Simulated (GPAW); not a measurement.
# The band structure of CsHgF₃

CsHgF₃ in the cubic space group Pm3̄m, a = 4.570 Å. The bands below were computed with LDA in GPAW (a plane-wave cutoff of 600 eV). Dots are the computed points. Zero is the top of the valence band.

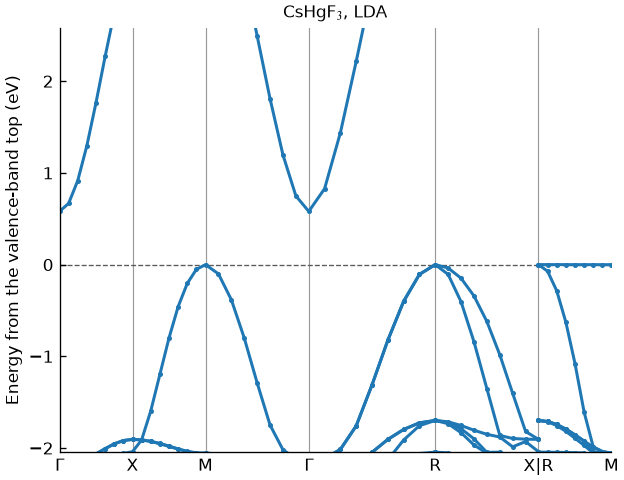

On the lines shown, the highest filled state is at M and R, the lowest empty one at Γ. That makes an indirect gap of 0.58 eV. Vertical transitions start at 2.72 eV, at Γ. No spin–orbit coupling is included, which for Hg changes the bands noticeably.

```
point  highest filled (eV)  lowest empty (eV)  difference (eV)
    Γ                −2.14               0.58             2.72
    X                −1.91               3.24             5.15
    M                 0.00               4.23             4.23
    R                 0.00               5.56             5.56
```

Some of these levels lie outside the frame of the plot.

Wall times in the study that this comes from, which may hold more runs than are used here (GPAW, LDA, CsHgF3, 5 atoms, cutoff 600 eV), all on 4 MPI ranks of Arm Neoverse V2, shared host:

| run | k-mesh | wall time |
| --- | --- | --- |
| SCF | 6×6×6 | 11 s |
| bands | – | 44 s |

Each time is that of one step. Some steps read the files of earlier runs, which need not all be listed here.
